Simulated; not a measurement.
**NbIr(001) (P4/mmm bulk, slab 12 Å thick): relaxation and tunnelling images**

The task: relax NbIr(001) (P4/mmm bulk, slab 12 Å thick) and compute the vacuum tail of its states by energy, as an STM tip samples it.

Computed with an electronic-structure code (DFT PBEsol, scalar-relativistic, plane waves, PAW, unless a step's input says otherwise).

## Step 1: Starting point

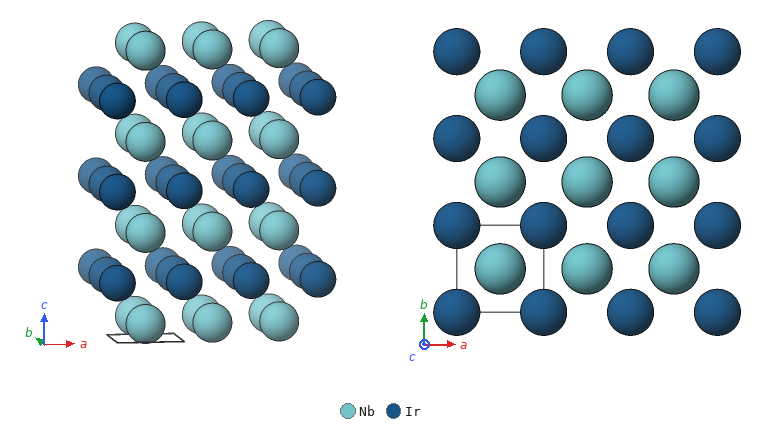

Start, viewed from the side (left, normal up) and from above (right); niobium teal, iridium blue; 3×3 surface cells (two deep in side views), with atoms on the cell's edges repeated; the outline under the slab is one cell, and the vacuum is left out.

Structure file:

```cif
data_structure
_symmetry_space_group_name_H-M 'P4/mmm'
_symmetry_Int_Tables_number 123
_cell_length_a 2.8480
_cell_length_b 2.8480
_cell_length_c 29.5890
_cell_angle_alpha 90.000
_cell_angle_beta 90.000
_cell_angle_gamma 90.000
_cell_volume 240.00
loop_
_atom_site_label
_atom_site_type_symbol
_atom_site_symmetry_multiplicity
_atom_site_Wyckoff_symbol
_atom_site_fract_x
_atom_site_fract_y
_atom_site_fract_z
_atom_site_occupancy
Nb1 Nb 2 h 0.50000 0.50000 0.30417 1
Ir1 Ir 2 g 0.00000 0.00000 0.36944 1
Nb2 Nb 2 h 0.50000 0.50000 0.43472 1
Ir2 Ir 1 b 0.00000 0.00000 0.50000 1
```

Slab cut from the bulk at the bulk's listed lattice constants, lower half held.

## Step 2: Relaxing the atoms

The input, input.yaml:

```yaml
crystal:
  lattice:
    - [2.848, 0.0, 0.0]
    - [0.0, 2.848, 0.0]
    - [0.0, 0.0, 29.588999948]
  atoms:
    - { symbol: Nb, position: [0.5, 0.5, 0.3041670897] }
    - { symbol: Ir, position: [0.0, 0.0, 0.3694447298] }
    - { symbol: Nb, position: [0.5, 0.5, 0.4347223599] }
    - { symbol: Ir, position: [0.0, 0.0, 0.5] }
    - { symbol: Nb, position: [0.5, 0.5, 0.5652776401] }
    - { symbol: Ir, position: [0.0, 0.0, 0.6305552702] }
    - { symbol: Nb, position: [0.5, 0.5, 0.6958329103] }
basis:
  ecutwfc: 420
  fft_grid_basis: typed
kpoints:
  mp_grid: { grid: [9, 9, 1] }
hamiltonian:
  xc: pbesol
scf:
  occupations: { method: gaussian, width: 0.1 }
output:
  forces: true
  eigenvalues: true
efield:
  axis: 3
  dipole_correction: true
  ramp_width: 0.04
relax:
  adjacent_minimum: "off"
  f_tol: 0.04
  max_steps: 40
  constraints: [{ sites: [0, 1, 2] }]
```

Command:

```bash
$ dft run input.yaml --threads 1 --pin off --max-ram 2211MiB --backend cpu --events-out ev --progress --plain --runs-dir out
```

The log of the run, shortened:

```text
Warning: RAYON_NUM_THREADS=1 ignored (pool sized by the plan → 1); use --threads N
[...]
Pseudopotentials: kind: paw
Pseudopotential: Nb, paw, valence charge 13, recommended cutoff 420 eV (normal), Nb.paw
Pseudopotential: Ir, paw, valence charge 17, recommended cutoff 420 eV (normal), Ir.paw
Functional definition: PBEsol
[...]
Crystal: 7 atoms, lattice volume = 239.999 Å³
Basis set: ecut = 420 eV, 4695 PW (Γ), exchange–correlation on 40×40×400 points (8 copies of the dense FFT grid, shifted against one another)
Bands: 62, of which v1, the nominal top of the filled ones, is band 52 counted from 1 (51 counted from 0)
Symmetry: 8 space group operations
k-points: 15 of 81
[...]
SCF iter   1: F=—  HF=-53379.312987 eV  |F-HF|=—  |Δ(HF+E_count)|=         —  Δρ=1.52e-2  dr2=1.27e1  ethr=1.77e-3  p=0.000 e·Å  D=1.37e-13 V/Å  ΔV_dip=-0.00 eV  dr2_dipole=7.37e-7  V_vac-E_F(+/−)=4.76/4.76 eV  ⟨swp⟩=8.3  Hψ=4329  notcnv=0
[...]
relax step   1: F+E_penalty+E_count = -53379.06047091 eV  Δ(F+E_penalty+E_count) = +0.000e0 eV  max|allowed force component| = 7.337e-1 eV/Å  Δτ_max = 0.0000 Å  (7 SCF iters, dr2 threshold 4.00e-5 eV, accepted)
[...]
relax step   4: F+E_penalty+E_count = -53379.09538255 eV  Δ(F+E_penalty+E_count) = -3.280e-3 eV  max|allowed force component| = 6.609e-3 eV/Å  Δτ_max = 0.0175 Å  (6 SCF iters, dr2 threshold 3.99e-6 eV, accepted)
[...]
relax step   5: F+E_penalty+E_count = -53379.09538287 eV  Δ(F+E_penalty+E_count) = -3.230e-7 eV  max|allowed force component| = 6.381e-3 eV/Å  Δτ_max = 0.0000 Å  (4 SCF iters, accepted)
SCF converged after 4 iterations
Free energy (F): -53379.095383 eV
[...]
E sigma→0 (E₀):  -53379.070262 eV
Entropy (-TS):   -0.050241 eV (-7.177 meV/atom)
Fermi energy:    7.418549 eV
Dipole field:    D = 0.000363 V/Å  (p = 0.000482 e·Å, saw-weighted, corrected)
Work function:   Φ+ = 4.8198 eV   Φ− = 4.8305 eV
Levels:          The Fermi level and band energies are counted from a zero that moves with the ramp; work functions are not
[...]
--- Forces (eV/Å), atoms counted from 1 ---
  atom   1  Nb     0.00000000     0.00000000     0.73053275
  atom   2  Ir    -0.00000000    -0.00000000    -0.66460522
  atom   3  Nb    -0.00000000    -0.00000000    -0.06733477
  atom   4  Ir    -0.00000000     0.00000000    -0.00178436
  atom   5  Nb    -0.00000000    -0.00000000    -0.00333893
  atom   6  Ir     0.00000000     0.00000000     0.00014043
  atom   7  Nb     0.00000000     0.00000000     0.00638078
[...]
--- Band table (eV; the first three rows and the last of 15) ---
[...]
--- Relaxed structure (5 steps of the walk, 4 accepted, 0 SCFs on fresh bases) ---
  F+E_penalty+E_count = -53379.09538287 eV   max|allowed force component| = 6.381e-3 eV/Å
  atoms:
    - { symbol: Nb, position: [0.5, 0.5, 0.30416708970000006] }
    - { symbol: Ir, position: [0.0, 0.0, 0.36944472980000004] }
    - { symbol: Nb, position: [0.5, 0.5, 0.4347223599000001] }
    - { symbol: Ir, position: [-9.943266279383476e-20, 0.0, 0.49995074044442045] }
    - { symbol: Nb, position: [0.5, 0.5, 0.564992683423233] }
    - { symbol: Ir, position: [1.2395430384472097e-18, 0.0, 0.631169347480846] }
    - { symbol: Nb, position: [0.5, 0.5, 0.6932504483547721] }
```

It took 91 s on 1 thread of Arm Neoverse V2, shared host; peak memory 0.51 GiB.

Step by step:

```
step  energy from step 1 (eV/cell)  largest force component (eV/Å)
   1                        0.0000                          0.7337
   2                        0.0707                          1.4991
   3                       -0.0316                          0.2527
   4                       -0.0349                          0.0066
   5                       -0.0349                          0.0064
```

Step 1 is the start. Step 2 was tried and not accepted.

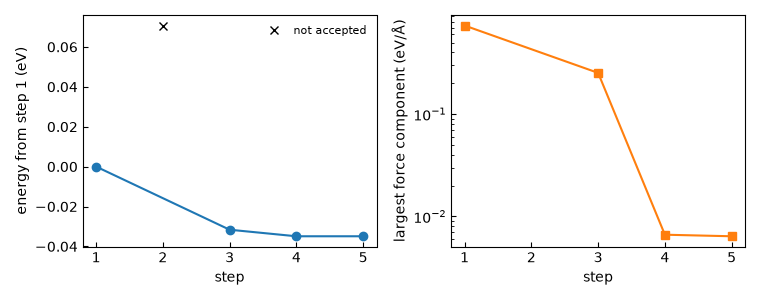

Energy and largest force along the relaxation.

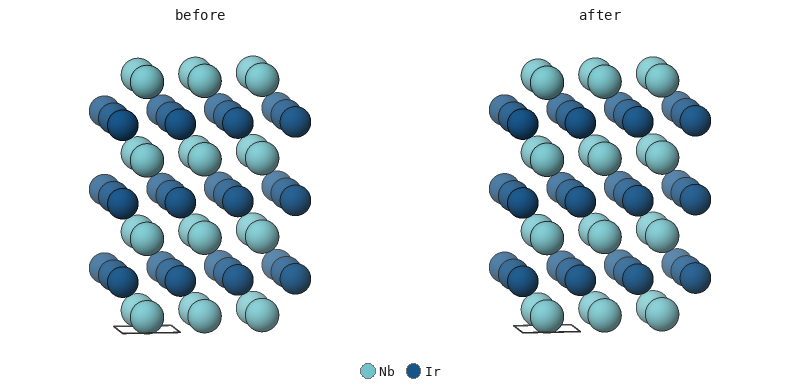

The structure before (left) and after (right) the relaxation, drawn at the same scale. The change is too small to see at this scale.

The cell repeats along c, and a dipole correction in the vacuum removes the field between the copies.

Atoms 1, 2, 3, counted from 1, stay fixed.

Read from this run: work function 4.82 eV.

[end of part 1 of 2]
